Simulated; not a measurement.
# Single-point calculation of MoS2

MoS2 (R3m, 9 atoms in the cell), computed with DFT, PBE, plane waves, PAW, no spin polarisation.

The structure derives from a Materials Project entry.

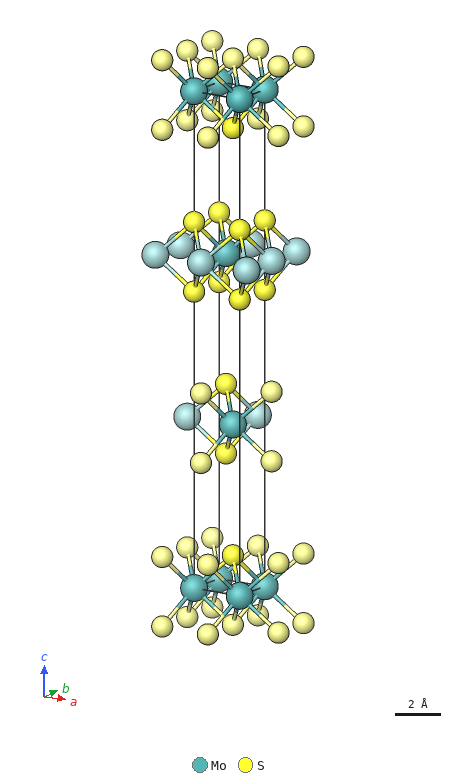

The structure as given in the input (ball-and-stick view of the cell of the calculation, seen slightly off an axis; neighbours outside the cell are drawn fainter). Near neighbours in the crystal (not all of them lie inside the picture): Mo has 6 S at 2.41 Å; S has 3 Mo at 2.41 Å.

Results in brief

| quantity | value |
| --- | --- |
| outcome | converged |
| space group (tolerance 0.01 Å) | R3m (160) |
| electrons treated | 78 |
| free energy | −20288.4615 eV |
| Fermi energy | 8.215 eV |
| gap on the k-point mesh | 1.45 eV |
| pressure | 0.00 GPa |
| largest force (length of the vector) | 0.001 eV/Å |
| hardware | 1 thread of an Arm (aarch64) CPU, shared host |
| wall time | 45 s |
| peak memory | 0.57 GiB |

Settings chosen away from the usual ones: scf.convergence.dr2_threshold set to 1e-06; scf.occupations.width set to 0.3 (from 0.02). These settings are looser than, or depart from, a standard set-up, so the numbers are not reference values for this system. Warnings of the run: the SCF threshold is loose for the printed forces; the SCF threshold is looser than advised for the printed stress.

Input file
```yaml
crystal:
  lattice:
    - [3.1851766542, 0.0, 0.0]
    - [-1.5925883271, 2.758443898, 0.0]
    - [0.0, 0.0, 22.3149950754]
  atoms:
    - { symbol: Mo, position: [0.0, 0.0, 0.0002222414] }
    - { symbol: Mo, position: [0.6666666667, 0.3333333333, 0.3335555747] }
    - { symbol: Mo, position: [0.3333333333, 0.6666666667, 0.6668889081] }
    - { symbol: S, position: [0.3333333333, 0.6666666667, 0.2635335775] }
    - { symbol: S, position: [0.6666666667, 0.3333333333, 0.0702431811] }
    - { symbol: S, position: [0.0, 0.0, 0.5968669108] }
    - { symbol: S, position: [0.3333333333, 0.6666666667, 0.4035765145] }
    - { symbol: S, position: [0.6666666667, 0.3333333333, 0.9302002441] }
    - { symbol: S, position: [0.0, 0.0, 0.7369098478] }
basis:
  ecutwfc: 420
kpoints:
  mp_grid: { grid: [12, 12, 2] }
hamiltonian:
  xc: pbe
scf:
  occupations: { method: gaussian, width: 0.3 }
  convergence: { dr2_threshold: 1.0e-06 }
output:
  forces: true
  eigenvalues: true
  stress: true
```

Launched with:
```bash
dft run input.yaml --threads 1 --pin off --max-ram 1331MiB --backend cpu --events-out ev --progress --plain --runs-dir out
```

Output
```
Warning: scf.convergence.dr2_threshold = 1e-6 eV is looser than this run's default, which is 1e-7 eV or tighter. The error in the forces grows as the threshold's square root, so leave the key out unless less accurate forces are enough
Warning: output.stress: scf.convergence.dr2_threshold = 1e-6 eV is looser than the 9e-10 eV advised for a printed stress (1e-10 eV for each atom of the cell: 9). What an SCF threshold leaves in a stress goes as its square root, and in the free energy as the threshold itself, and one threshold admits the most on a small cell: of the crystals measured, under no hybrid functional and no lock of the moments, on runs that ended without the residual-converged pass, on stresses that held no estimate of that error, the worst erred by over 100 MPa in a component at 1e-7 eV an atom and by under 5 at 1e-10. Set scf.convergence.dr2_threshold to 9e-10 eV or tighter. The threshold is an SCF's pass mark: one that does not reach it within its budget of iterations ends unconverged, or closes short of it on a stop that the run arms, and scf.convergence.dr2_threshold's page says what that costs each kind of run
Engine: dft, aarch64-unknown-linux-gnu
Pseudopotentials: kind: paw
Pseudopotential: Mo, paw, valence charge 14, recommended cutoff 420 eV (normal), Mo.paw
Pseudopotential: S, paw, valence charge 6, recommended cutoff 420 eV (normal), S.paw
Functional definition: PBE
  parameter kappa = 0.804
  parameter beta = 0.06672455060314922
  exchange = pbe_x(kappa = kappa, mu = beta*pi^2/3)
  correlation = pbe_c(beta = beta)
Crystal: 9 atoms, lattice volume = 196.062 Å³
Basis set: ecut = 420 eV, 3891 PW (Γ), exchange–correlation on 48×48×300 points (8 copies of the dense FFT grid, shifted against one another)
Bands: 48, of which v1, the nominal top of the filled ones, is band 39 counted from 1 (38 counted from 0)
Symmetry: 18 space group operations
Space group: R3m (ITA 160), of the structure as read, at distance tolerance 5.8e-5 Å
k-points: 38 of 288 (time reversal used)
Non-local potential: Mo, projectors of the file, l = 0: 3, l = 1: 2, l = 2: 2, l = 3: 1
Non-local potential: S, projectors of the file, l = 0: 2, l = 1: 2, l = 2: 2
PAW form: soft (Blöchl's): semilocal exchange-correlation on the pseudo side does not see the compensation charge
PAW one-centre angular grid: Mo, 590 points (default); XC on 64 Gauss nodes
PAW one-centre angular grid: S, 110 points (default); XC on 64 Gauss nodes
Initial density: superposition of atomic densities (neutral atoms: chi_scale 0, normalization atom), corrected by the library's trained network
Initial wavefunctions: pseudopotential atomic-orbital guess
Functional: x = pbe(κ = 0.804, μ = 0.2195149727645171), c = pbe(β = 0.06672455060314922)
SCF iter   1: F=—  HF=-20288.441960 eV  |F-HF|=—  |Δ(HF+E_count)|=         —  Δρ=4.94e-3  dr2=1.78e-2  ethr=1.77e-3  ⟨swp⟩=7.1  Hψ=8159  notcnv=0
preconditioner: auto → Resta (q_TF=auto, 2.340 Å⁻¹)  ε∞=7.5  [insulator: Δε(μ)=1.438 eV  Ē_g=7.650 eV  σ=0.300 eV  W_gap=1.00  n_scr=34 (ndim 8)  ℏωp=19.5 eV  f_vac=0.188  D(μ)=0.00/eV (n_scr^D=0)  ε∞_Penn≈7.5]
SCF iter   2: F=—  HF=-20288.453928 eV  |F-HF|=—  |Δ(HF+E_count)|=   1.20e-2  Δρ=2.79e-3  dr2=4.35e-3  ethr=2.28e-5  ⟨swp⟩=2.6  Hψ=3488  notcnv=0
SCF iter   3: F=—  HF=-20288.461076 eV  |F-HF|=—  |Δ(HF+E_count)|=   7.15e-3  Δρ=1.06e-3  dr2=2.40e-3  ethr=5.58e-6  ⟨swp⟩=2.0  Hψ=2598  notcnv=0
SCF iter   4: F=—  HF=-20288.461685 eV  |F-HF|=—  |Δ(HF+E_count)|=   6.08e-4  Δρ=1.24e-4  dr2=5.04e-5  ethr=3.08e-6  ⟨swp⟩=2.0  Hψ=2349  notcnv=0
SCF iter   5: F=—  HF=-20288.461481 eV  |F-HF|=—  |Δ(HF+E_count)|=   2.04e-4  Δρ=5.15e-5  dr2=1.43e-5  ethr=6.47e-8  ⟨swp⟩=2.0  Hψ=2820  notcnv=0
SCF iter   6: F=—  HF=-20288.461481 eV  |F-HF|=—  |Δ(HF+E_count)|=   3.14e-7  Δρ=1.83e-5  dr2=1.99e-6  ethr=1.83e-8  ⟨swp⟩=2.6  Hψ=2562  notcnv=0
SCF iter   7: F=-20288.461482 eV  HF=-20288.461482 eV  |F-HF|=9.66e-8  |Δ(HF+E_count)|=   9.80e-7  Δρ=5.46e-6  dr2=7.82e-8  ethr=1.28e-9  ⟨swp⟩=8.7  Hψ=7611  notcnv=0
SCF 1 converged in 7 iterations: F = -20288.461482 eV  dr2 = 7.82e-8
  greatest PAW one-centre occupation: 0.998 electrons in one spin orbital (limit 2), on the Mo atom at site 2 (counted from 0), in its partial waves of l = 0
SCF converged after 7 iterations
Free energy (F): -20288.461482 eV
Harris-Foulkes:  -20288.461482 eV  (|F-HF|=9.66e-8)
Internal energy: -20288.461457 eV  (E = F + TS)
E sigma→0 (E₀):  -20288.461470 eV
Entropy (-TS):   -0.000025 eV (-0.003 meV/atom)
Fermi energy:    8.214833 eV
--- Per-component energies (eV) ---
  E_band       = -693.753262
  E_kinetic    = 1964.682333
  E_local      = -8815.677075  (includes V_loc(G=0)·N_el)
  E_nonlocal   = 597.193576
  E_hartree    = 3616.461809
  E_xc         = -1134.139509
  E_vxc        = -1213.074394  (∫ρ·V_xc dr)
  E_paw        = -13204.410943  (= ΣΔE_a)
  E_vpaw       = -459.802990  (= ΣTr[D̂ρ^β])
  E_aug_tail   = 0.000129  (compensation charges beyond the density's cutoff)
  E_ewald      = -3312.571778
  E_smearing   = -0.000025  (= −TS)
  E_closure    = -0.000000  (closes the sum)
  Σ components = -20288.461482   (vs F -20288.461482, Δ=0.00e0)
--- Forces (eV/Å), atoms counted from 1 ---
  atom   1  Mo     0.00000000     0.00000000     0.00006414
  atom   2  Mo     0.00000000     0.00000000     0.00006414
  atom   3  Mo     0.00000000     0.00000000     0.00006414
  atom   4  S     -0.00000000     0.00000000    -0.00068197
  atom   5  S      0.00000000     0.00000000     0.00068015
  atom   6  S     -0.00000000     0.00000000    -0.00068197
  atom   7  S      0.00000000     0.00000000     0.00068015
  atom   8  S     -0.00000000     0.00000000    -0.00068197
  atom   9  S      0.00000000     0.00000000     0.00068015
  max |Σ_I F_I| component: 1.87e-4 eV/Å
--- Stress (GPa, compression-positive) ---
       -0.006602       0.000000       0.000000
       -0.000000      -0.006602       0.000000
        0.000000       0.000000       0.006135
  P = ⅓ Tr σ = -0.0024 GPa (-0.024 kbar)
--- Band table (eV; the first three rows and the last of 38) ---
  k-point 0: bands = ["-53.5526", "-53.5526", "-53.5526", "-27.6873", "-27.6873", "-27.6873", "-27.4830", "-27.4830", "-27.4830", "-27.4830", "-27.4829", "-27.4829", "-6.7644", "-6.7506", "-6.7506", "-5.4591", "-5.4591", "-5.4337", "1.6483", "1.7661", "1.7661", "4.7122", "4.7122", "4.7122", "4.7122", "4.7126", "4.7126", "5.4083", "5.4083", "5.8153", "5.8153", "5.8162", "5.8162", "5.8162", "5.8162", "5.8465", "7.1406", "7.4478", "7.4478", "10.0711", "10.0711", "10.0753", "10.0753", "10.0753", "10.0753", "10.3200", "10.3200", "10.3200"]
  k-point 1: bands = ["-53.5526", "-53.5526", "-53.5526", "-27.6873", "-27.6873", "-27.6873", "-27.4829", "-27.4829", "-27.4829", "-27.4829", "-27.4829", "-27.4829", "-6.7599", "-6.7599", "-6.7459", "-5.4677", "-5.4421", "-5.4421", "1.6864", "1.6864", "1.8082", "4.7120", "4.7120", "4.7125", "4.7125", "4.7125", "4.7125", "5.2855", "5.6829", "5.6829", "5.8156", "5.8156", "5.8156", "5.8156", "5.8166", "5.8166", "7.2620", "7.2620", "7.5237", "10.0725", "10.0725", "10.0725", "10.0725", "10.0767", "10.0767", "10.3180", "10.3180", "10.3240"]
  k-point 2: bands = ["-53.5501", "-53.5501", "-53.5501", "-27.6823", "-27.6823", "-27.6823", "-27.5082", "-27.5082", "-27.5082", "-27.4887", "-27.4887", "-27.4887", "-6.6625", "-6.6488", "-6.6488", "-5.4170", "-5.4170", "-5.3924", "1.7652", "1.8823", "1.8823", "4.4846", "4.4852", "4.4852", "4.8185", "4.8189", "4.8192", "4.9891", "4.9891", "5.1865", "5.6530", "5.6535", "5.6546", "6.0838", "6.0856", "6.3052", "7.1152", "7.3752", "7.3756", "9.9329", "9.9346", "9.9564", "10.0068", "10.0811", "10.0859", "10.2017", "10.2074", "10.2107"]
  k-point 37: bands = ["-53.5110", "-53.5110", "-53.5110", "-27.7600", "-27.7600", "-27.7600", "-27.7176", "-27.7176", "-27.7176", "-27.6038", "-27.6038", "-27.6038", "-4.6340", "-4.6340", "-4.6340", "-4.5528", "-4.5528", "-4.5528", "1.9383", "1.9383", "1.9383", "2.7524", "2.7524", "2.7524", "3.2701", "3.2701", "3.2701", "3.7776", "3.7776", "3.7776", "4.4601", "4.4601", "4.4601", "5.1796", "5.1796", "5.1796", "7.3019", "7.3019", "7.3019", "8.9753", "8.9753", "8.9753", "10.3754", "10.3754", "10.3754", "10.8479", "10.8479", "10.8479"]
```
